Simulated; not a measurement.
# Run report: LaMg$_{2}$Pd, single-point calculation

- system: LaMg$_{2}$Pd (Cmcm, 8 atoms in the cell)
- method: DFT r2SCAN, scalar-relativistic, plane waves, PAW, no spin polarisation

The structure derives from a Materials Project entry.

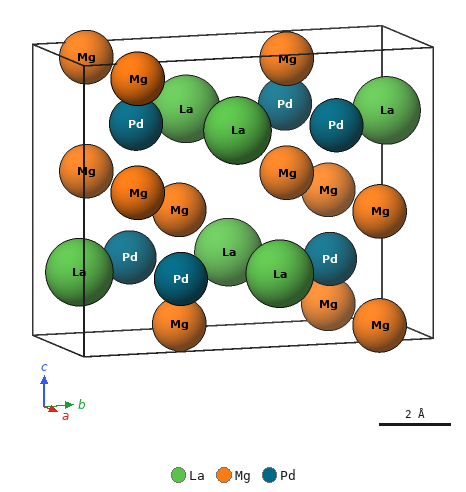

Figure 1. The input geometry (spheres-only view of the cell 2 times as large as that of the calculation, set on its symmetry axes, seen slightly off an axis).

### Results in brief

- outcome: converged
- space group (tolerance 0.01 Å): Cmcm (63)
- electrons treated: 98
- free energy: −34210.8170 eV
- Fermi energy: 10.182 eV
- gap on the k-point mesh: none (metallic)
- pressure: 0.08 GPa
- largest force (length of the vector): 0.030 eV/Å
- hardware: 2 threads of Arm Neoverse N1, 98 GiB of memory available, shared host
- wall time: 2.6 min (CPU time 5.1 min)
- peak memory: 1.2 GiB

### The input
```yaml
crystal:
  lattice:
    - [-4.34303328, 0.0, 0.0]
    - [2.17151664, -5.246098855, 0.0]
    - [0.0, 0.0, 8.32730735]
  atoms:
    - { symbol: La, position: [0.43943853, 0.87887706, 0.25] }
    - { symbol: La, position: [0.56056147, 0.12112294, 0.75] }
    - { symbol: Mg, position: [0.15374736, 0.30749472, 0.44591863] }
    - { symbol: Mg, position: [0.84625264, 0.69250528, 0.55408137] }
    - { symbol: Mg, position: [0.84625264, 0.69250528, 0.94591863] }
    - { symbol: Mg, position: [0.15374736, 0.30749472, 0.05408137] }
    - { symbol: Pd, position: [0.72248712, 0.44497424, 0.25] }
    - { symbol: Pd, position: [0.27751288, 0.55502576, 0.75] }
basis:
  ecutwfc: 500
  fft_grid_basis: typed
kpoints:
  mp_grid: { grid: [8, 8, 4] }
hamiltonian:
  xc: r2scan
  pseudopotentials: { kind: paw }
scf:
  occupations: { method: gaussian, width: 0.05 }
output:
  forces: true
  stress: true
  eigenvalues: true
  bader: true
  write_density: true
  volumetric_format: npy
```

Run as:
```bash
dft run input.yaml --threads 2 --pin off --max-ram 4096MiB --backend cpu --events-out ev --progress --plain --runs-dir out
```

### The program's output
```
Engine: dft, aarch64-unknown-linux-gnu
Pseudopotentials: kind: paw
Pseudopotential: La, paw, valence charge 11, recommended cutoff 500 eV (meta_gga), La.paw
Pseudopotential: Mg, paw, valence charge 10, recommended cutoff 500 eV (meta_gga), Mg.paw
Pseudopotential: Pd, paw, valence charge 18, recommended cutoff 500 eV (meta_gga), Pd.paw
Functional definition: r2SCAN
  parameter k0 = 0.174
  parameter k1 = 0.065
  parameter a1 = 4.9479
  exchange = r2scan_x(k0 = k0, k1 = k1, a1 = a1)
  correlation = r2scan_c
Crystal: 8 atoms, lattice volume = 189.729 Å³
Basis set: ecut = 500 eV, 4791 PW (Γ), exchange–correlation on 128×180×256 points (64 copies of the dense FFT grid, shifted against one another)
Bands: 59, of which v1, the nominal top of the filled ones, is band 49 counted from 1 (48 counted from 0)
Symmetry: 8 space group operations
Space group: Cmcm (ITA 63), of the structure as read, at distance tolerance 5.7e-5 Å
k-points: 63 of 256
Non-local potential: La, projectors of the file, l = 0: 3, l = 1: 2, l = 2: 2, l = 3: 3
Non-local potential: Mg, projectors of the file, l = 0: 3, l = 1: 2, l = 2: 1
Non-local potential: Pd, projectors of the file, l = 0: 2, l = 1: 2, l = 2: 2, l = 3: 1
PAW form: soft (Blöchl's): semilocal exchange-correlation on the pseudo side does not see the compensation charge
PAW frozen core: La, regenerated for the run's functional (the file was generated under x = pbe(κ = 0.804, μ = 0.2195149727645171), c = pbe(β = 0.06672455060314922))
PAW frozen core: Mg, regenerated for the run's functional (the file was generated under x = pbe(κ = 0.804, μ = 0.2195149727645171), c = pbe(β = 0.06672455060314922))
PAW frozen core: Pd, regenerated for the run's functional (the file was generated under x = pbe(κ = 0.804, μ = 0.2195149727645171), c = pbe(β = 0.06672455060314922))
PAW one-centre angular grid: La, 974 points (default); XC on 160 Gauss nodes
PAW one-centre angular grid: Mg, 302 points (default); XC on 224 Gauss nodes
PAW one-centre angular grid: Pd, 590 points (default); XC on 160 Gauss nodes
Initial density: superposition of atomic densities (neutral atoms: chi_scale 0, normalization atom), corrected by the library's trained network
Initial wavefunctions: pseudopotential atomic-orbital guess
Functional: x = r2scan, c = r2scan; τ floored in thin density (d = 2e-4 eV/Å³)
SCF iter   1: F=—  HF=-34210.702464 eV  |F-HF|=—  |Δ(HF+E_count)|=         —  Δρ=1.11e-2  dr2=3.38e-1  dr2_τ=4.23e-2  ethr=1.77e-3  ⟨swp⟩=9.1  Hψ=15730  notcnv=0  defer=26
preconditioner: auto → Kerker (q_TF=auto, 2.444 Å⁻¹)  [metal: Δε(μ)=0.017 eV  Ē_g=8.361 eV  σ=0.050 eV  W_gap=0.18  n_scr=50 (ndim 8)  ℏωp=18.3 eV  f_vac=0.000  D(μ)=3.84/eV (n_scr^D=22)]
SCF iter   2: F=—  HF=-34210.826493 eV  |F-HF|=—  |Δ(HF+E_count)|=   1.24e-1  Δρ=5.39e-3  dr2=6.08e-2  dr2_τ=5.06e-3  ethr=3.45e-4  ⟨swp⟩=3.7  Hψ=6611  notcnv=0  defer=300
SCF iter   3: F=—  HF=-34210.818311 eV  |F-HF|=—  |Δ(HF+E_count)|=   8.18e-3  Δρ=2.02e-3  dr2=1.91e-2  dr2_τ=9.84e-4  ethr=6.20e-5  ⟨swp⟩=4.3  Hψ=6658  notcnv=0  defer=300
SCF iter   4: F=—  HF=-34210.816783 eV  |F-HF|=—  |Δ(HF+E_count)|=   1.53e-3  Δρ=6.79e-4  dr2=1.05e-3  dr2_τ=8.56e-5  ethr=1.95e-5  ⟨swp⟩=3.4  Hψ=5038  notcnv=0  defer=300
SCF iter   5: F=—  HF=-34210.816989 eV  |F-HF|=—  |Δ(HF+E_count)|=   2.06e-4  Δρ=2.34e-4  dr2=1.95e-4  dr2_τ=3.15e-6  ethr=1.07e-6  ⟨swp⟩=2.0  Hψ=5329  notcnv=0  defer=302
SCF iter   6: F=—  HF=-34210.817020 eV  |F-HF|=—  |Δ(HF+E_count)|=   3.10e-5  Δρ=7.10e-5  dr2=1.34e-5  dr2_τ=2.61e-7  ethr=1.99e-7  ⟨swp⟩=2.0  Hψ=4860  notcnv=0  defer=302
SCF iter   7: F=—  HF=-34210.817028 eV  |F-HF|=—  |Δ(HF+E_count)|=   7.48e-6  Δρ=1.82e-5  dr2=1.52e-6  dr2_τ=1.71e-8  ethr=1.37e-8  ⟨swp⟩=2.0  Hψ=5281  notcnv=0  defer=302
SCF iter   8: F=—  HF=-34210.817028 eV  |F-HF|=—  |Δ(HF+E_count)|=   1.94e-7  Δρ=6.81e-6  dr2=2.40e-7  dr2_τ=2.73e-9  ethr=1.55e-9  ⟨swp⟩=2.0  Hψ=4546  notcnv=0  defer=302
SCF iter   9: F=-34210.817028 eV  HF=-34210.817028 eV  |F-HF|=3.16e-9  |Δ(HF+E_count)|=   2.77e-8  Δρ=2.16e-6  dr2=1.34e-8  dr2_τ=3.07e-10  ethr=1.02e-10  ⟨swp⟩=17.1  Hψ=19123  notcnv=0
SCF 1 converged in 9 iterations: F = -34210.817028 eV  dr2 = 1.34e-8
  greatest PAW one-centre occupation: 1.003 electrons in one spin orbital (limit 2), on the Pd atom at site 7 (counted from 0), in its partial waves of l = 0
```

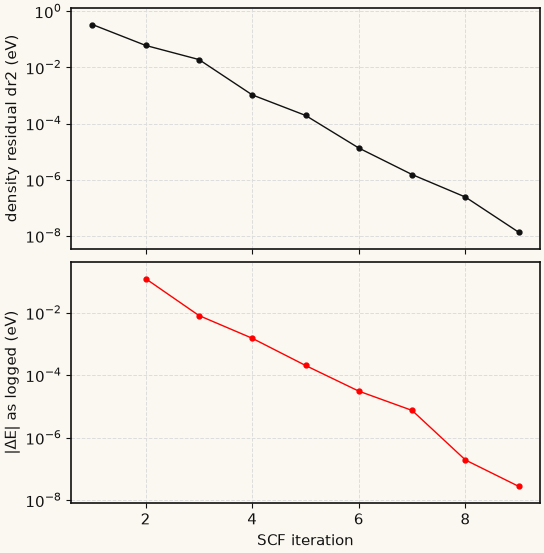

Figure 2. Convergence of the self-consistent field: density residual dr2 and size of the energy change against the SCF iteration. The residual falls at every step.

```
SCF converged after 9 iterations
Free energy (F): -34210.817028 eV
Harris-Foulkes:  -34210.817028 eV  (|F-HF|=3.16e-9)
Internal energy: -34210.811892 eV  (E = F + TS)
E sigma→0 (E₀):  -34210.814460 eV
Entropy (-TS):   -0.005136 eV (-0.642 meV/atom)
Fermi energy:    10.181887 eV
--- Per-component energies (eV) ---
  E_band       = -2088.427400
  E_kinetic    = 1716.421493
  E_local      = -13006.033893  (includes V_loc(G=0)·N_el)
  E_nonlocal   = 1002.240855
  E_hartree    = 5037.060858
  E_xc         = -692.573945
  E_vxc        = -945.179752  (∫ρ·V_xc dr)
  E_paw        = -19602.907599  (= ΣΔE_a)
  E_vpaw       = -992.896327  (= ΣTr[D̂ρ^β])
  E_aug_tail   = 0.000210  (compensation charges beyond the density's cutoff)
  E_vtau       = 62.903921  (kinetic-family band-sum trace: ∫τ·v_τ [+ j·A + Jᵃ·Aᵃ] dr)
  E_ewald      = -8664.147891
  E_core_change = -0.871981  (= ΣΔE_core)
  E_smearing   = -0.005136  (= −TS)
  E_closure    = 0.000000  (closes the sum)
  Σ components = -34210.817028   (vs F -34210.817028, Δ=0.00e0)
--- Forces (eV/Å), atoms counted from 1 ---
  atom   1  La     0.00000000    -0.02683424     0.00000000
  atom   2  La     0.00000000     0.02683424     0.00000000
  atom   3  Mg     0.00000000    -0.01727404    -0.02505636
  atom   4  Mg    -0.00000000     0.01727404     0.02505636
  atom   5  Mg    -0.00000000     0.01727404    -0.02505636
  atom   6  Mg     0.00000000    -0.01727404     0.02505636
  atom   7  Pd     0.00000000     0.01652882     0.00000000
  atom   8  Pd     0.00000000    -0.01652882     0.00000000
  max |Σ_I F_I| component: 6.94e-18 eV/Å
--- Stress (GPa, compression-positive) ---
        0.132818       0.000000       0.000000
        0.000000       0.037931       0.000000
        0.000000       0.000000       0.063687
  P = ⅓ Tr σ = 0.0781 GPa (0.781 kbar)
--- Band table (eV; the first three rows and the last of 63) ---
  k-point 0: bands = ["-76.8801", "-76.8801", "-68.1831", "-68.1828", "-68.1814", "-68.1810", "-41.8151", "-41.8150", "-41.7687", "-41.7686", "-41.7357", "-41.7356", "-33.3000", "-33.2991", "-33.2913", "-33.2910", "-33.2888", "-33.2871", "-33.2807", "-33.2803", "-33.2753", "-33.2728", "-33.2683", "-33.2660", "-23.8741", "-23.8618", "-7.3282", "-7.2160", "-7.2145", "-7.1179", "-7.0658", "-7.0445", "3.7872", "5.5747", "6.3901", "6.5214", "6.5410", "6.6887", "6.7462", "6.7554", "6.9370", "7.0181", "7.0351", "7.0718", "7.3731", "9.0255", "9.7196", "10.2986", "10.4072", "10.4862", "11.1332", "11.2251", "11.3383", "11.3685", "11.6095", "12.0020", "12.0872", "12.1890", "12.2049"]
  k-point 1: bands = ["-76.8801", "-76.8801", "-68.1831", "-68.1829", "-68.1813", "-68.1811", "-41.8151", "-41.8150", "-41.7687", "-41.7686", "-41.7357", "-41.7356", "-33.2999", "-33.2992", "-33.2912", "-33.2911", "-33.2886", "-33.2873", "-33.2806", "-33.2803", "-33.2750", "-33.2732", "-33.2679", "-33.2663", "-23.8723", "-23.8636", "-7.3036", "-7.2214", "-7.2103", "-7.1427", "-7.0627", "-7.0476", "3.9621", "5.1292", "6.4272", "6.5056", "6.5419", "6.6976", "6.7244", "6.7883", "6.8542", "7.0086", "7.0212", "7.0425", "7.9738", "9.0328", "9.6377", "10.1882", "10.4824", "10.5515", "11.0184", "11.0653", "11.3862", "11.5409", "11.7011", "11.8524", "12.0609", "12.1873", "12.1913"]
  k-point 2: bands = ["-76.8801", "-76.8801", "-68.1830", "-68.1830", "-68.1812", "-68.1812", "-41.8150", "-41.8150", "-41.7686", "-41.7686", "-41.7356", "-41.7356", "-33.2996", "-33.2996", "-33.2912", "-33.2912", "-33.2880", "-33.2880", "-33.2805", "-33.2805", "-33.2741", "-33.2741", "-33.2671", "-33.2671", "-23.8679", "-23.8679", "-7.2512", "-7.2512", "-7.1885", "-7.1885", "-7.0552", "-7.0552", "4.4506", "4.4506", "6.4759", "6.4759", "6.5856", "6.5856", "6.7880", "6.7880", "6.8957", "6.8957", "7.0294", "7.0294", "8.8260", "8.8260", "9.6816", "9.6816", "10.7667", "10.7667", "10.7833", "10.7833", "11.4562", "11.4562", "11.9561", "11.9561", "12.0858", "12.0858", "12.1321"]
  k-point 62: bands = ["-76.8801", "-76.8801", "-68.1823", "-68.1823", "-68.1819", "-68.1819", "-41.8150", "-41.8150", "-41.7694", "-41.7694", "-41.7357", "-41.7357", "-33.2985", "-33.2985", "-33.2946", "-33.2946", "-33.2849", "-33.2849", "-33.2832", "-33.2832", "-33.2729", "-33.2729", "-33.2668", "-33.2668", "-23.8542", "-23.8542", "-7.2832", "-7.2832", "-7.2362", "-7.2362", "-7.1697", "-7.1697", "5.9069", "5.9069", "6.2324", "6.2324", "6.7172", "6.7172", "6.8824", "6.8824", "7.1306", "7.1306", "7.3488", "7.3488", "7.7284", "7.7284", "9.1623", "9.1623", "9.4638", "9.4638", "11.3122", "11.3122", "11.5909", "11.5909", "12.1121", "12.1121", "12.1983", "12.1983", "12.2776"]
--- Bader charges: 8 sites ---
  site symbol  charge [e]  shift [e]
     0     La      1.1576     0.0000
     1     La      1.1576     0.0000
     2     Mg      0.9312     0.0000
     3     Mg      0.9311     0.0000
     4     Mg      0.9311     0.0000
     5     Mg      0.9311     0.0000
     6     Pd     -3.0198     0.0000
     7     Pd     -3.0199     0.0000
  estimated error of the sums over rays = 8.6e-4 e
```
